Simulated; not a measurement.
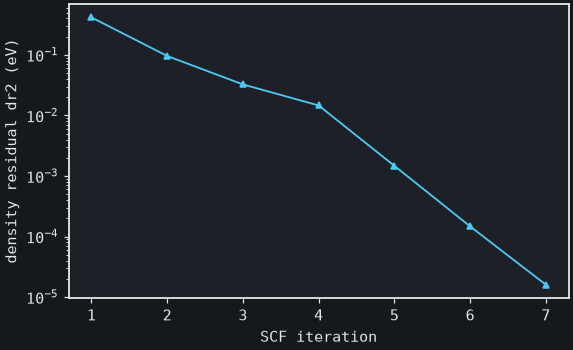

The plot shows the SCF iterations of a calculation: density residual dr2. The starting density is a sum of atomic densities corrected by a trained network.

Program: an electronic-structure code.

```
crystal:
  lattice:
    - [-5.9300711204, 3.5027936517, -0.1190353751]
    - [-5.9300711204, -3.5027936517, -0.1190353751]
    - [-1.1871415422, 0.0, 8.2041749267]
  atoms:
    - { symbol: Ru, position: [0.7516491884, 1.0016491884, 0.6411141315] }
    - { symbol: Ru, position: [0.2516491884, 0.5016491884, 0.6411141315] }
    - { symbol: Hf, position: [0.2483508116, -0.0016491884, 0.3588858685] }
    - { symbol: Hf, position: [0.7483508116, 0.4983508116, 0.3588858685] }
    - { symbol: S, position: [0.4540188936, 0.7040188936, 0.1553966835] }
    - { symbol: S, position: [0.9540188936, 0.2040188936, 0.1553966835] }
    - { symbol: S, position: [0.5459811064, 0.2959811064, 0.8446033165] }
    - { symbol: S, position: [0.0459811064, 0.7959811064, 0.8446033165] }
    - { symbol: S, position: [0.5273378788, 0.2773378788, 0.4271953009] }
    - { symbol: S, position: [0.0273378788, 0.7773378788, 0.4271953009] }
    - { symbol: S, position: [0.4726621212, 0.7226621212, 0.5728046991] }
    - { symbol: S, position: [0.9726621212, 0.2226621212, 0.5728046991] }
    - { symbol: S, position: [0.3824757037, 0.1324757037, 0.7816545006] }
    - { symbol: S, position: [0.8824757037, 0.6324757037, 0.7816545006] }
    - { symbol: S, position: [0.6175242963, 0.8675242963, 0.2183454994] }
    - { symbol: S, position: [0.1175242963, 0.3675242963, 0.2183454994] }
basis:
  ecutwfc: 500
kpoints:
  mp_grid: { grid: [6, 6, 4] }
hamiltonian:
  xc: r2scan
scf:
  occupations: { method: gaussian, width: 0.02 }
output:
  forces: true
  stress: true
  eigenvalues: true
relax:
  adjacent_minimum: "off"
  f_tol: 0.015
  max_steps: 60
  cell: { stress_tol: 0.15 }
```

Command:
```bash
dft run input.yaml --threads 2 --pin off --max-ram 5120MiB --backend cpu --events-out ev --progress --plain --runs-dir out
```

Was self-consistency reached?

Answer. It was still iterating, at step 7, when the time limit ended it. The residual is still falling at the last step (down to 1.6 × 10⁻⁵).

Run time: the r2SCAN cell relaxation behind this (16 atoms in its input) was stopped at its time limit after 86 s of wall time on 2 threads of Arm Neoverse V2, with a peak memory of 2.1 GiB. The host was shared, and the program was a development build.
